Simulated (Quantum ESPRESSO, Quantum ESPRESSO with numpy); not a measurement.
# C (Diamond): pressure against V/V0, fitted and tested on a withheld row

System: C (Diamond), 2 C in the cell, space group Fd-3m. Cell as run: a = 2.513, b = 2.513, c = 2.513 Å, angles 60.0, 60.0, 60.0°, 2 atoms. From the study “C (Diamond): band edges against volume”.

Method: DFT PBEsol, scalar-relativistic, plane waves, GBRV ultrasoft pseudopotentials (Quantum ESPRESSO 7.5). Settings shared by all rows: cutoff 45 Ry, 8×8×8 k-mesh. A parabola through the 5 volumes nearest rest with the conduction minimum at Γ–X gives dE_g/dlnV = -2.24 eV at V/V0 = 1, and the pressures give a bulk modulus of 450 GPa there, so the gap moves by 5 meV/GPa. Semilocal functionals usually give gaps that are too small, and light masses that are too light along with them. Without spin–orbit coupling the valence top is threefold; the coupling would split off one band and change the heavy-hole masses.

Symmetry fixes shape and sites; hole masses are thermal values and scatter by a few per cent.

Computed values, one withheld:

| V/V0 | pressure (GPa) |
| --- | --- |
| 0.88 | 72.34 |
| 0.91 | 50.28 |
| 0.94 | ? |
| 0.96 | 19.78 |
| 0.98 | 9.45 |
| 1 | 0.03 |
| 1.02 | -8.56 |
| 1.04 | -16.38 |
| 1.06 | -23.51 |

Q: What pressure should the row at V/V0 = 0.94 hold? Fit a suitable law to the other rows.

**Law.** The bulk modulus is B = −dP/d ln V, and it changes with volume, so the pressure is fitted as a parabola in u = ln(V/0.98). In symbols, P = c0 + c1 u + c2 u², with pressure in GPa.

**Fit.** Least squares on 8 rows gives c0 = 9.4283, c1 = -487.796 and c2 = 887.981.

| V/V0 | u | computed | fit | computed − fit |
| --- | --- | --- | --- | --- |
| 0.88 | -0.10763 | 72.34 | 72.217 | 0.123 |
| 0.91 | -0.074108 | 50.28 | 50.455 | -0.175 |
| 0.96 | -0.020619 | 19.78 | 19.864 | -0.084 |
| 0.98 | 0 | 9.45 | 9.428 | 0.022 |
| 1 | 0.020203 | 0.03 | -0.064 | 0.094 |
| 1.02 | 0.040005 | -8.56 | -8.665 | 0.105 |
| 1.04 | 0.059423 | -16.38 | -16.423 | 0.043 |
| 1.06 | 0.078472 | -23.51 | -23.382 | -0.128 |

At V = 0.98, where u = 0, the slope gives B = −dP/d ln V = 488 GPa. The fit crosses zero pressure at u = 0.0201, V = 0.9999.

**Prediction.** At V/V0 = 0.94, u = -0.041673, so the law predicts 31.298 GPa. The computed value is 31.14 GPa, 0.158 below the prediction (0.5 % of it). The row lies between fitted rows, so this is an interpolation. The miss is 1.5 times the rms residual of the fit, 0.107.

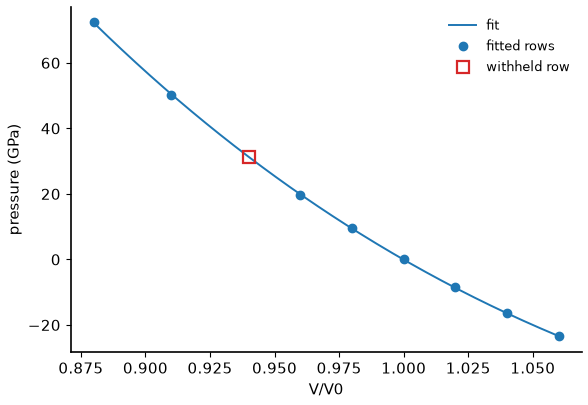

The rows, the fitted law and the withheld row.

Wall times in the study that this comes from, which may hold more runs than are used here (Quantum ESPRESSO's pw.x, PBEsol, C, 2 atoms, cutoff 45 Ry), all on 3 MPI ranks of Intel Xeon at 2.80GHz (Skylake/Cascade Lake), shared host:

| run | k-mesh | dense mesh | runs | wall time |
| --- | --- | --- | --- | --- |
| SCF | 8×8×8 | – | 11 | 2.2 to 3.8 s each |
| cell relaxation | 8×8×8 | – | 1 | 5.8 s |
| states at fixed density | 16×16×16 | 16×16×16 | 9 | 2.9 to 5.3 s each |
| bands at fixed density | – | – | 30 | 1.9 to 4.9 s each |

Each time is that of one step. Some steps read the files of earlier runs, which need not all be listed here.

[Hosts, paths, dates, database ids (printed as entryN), source tags and the programs' standing remarks are cut or masked in the printed files.]
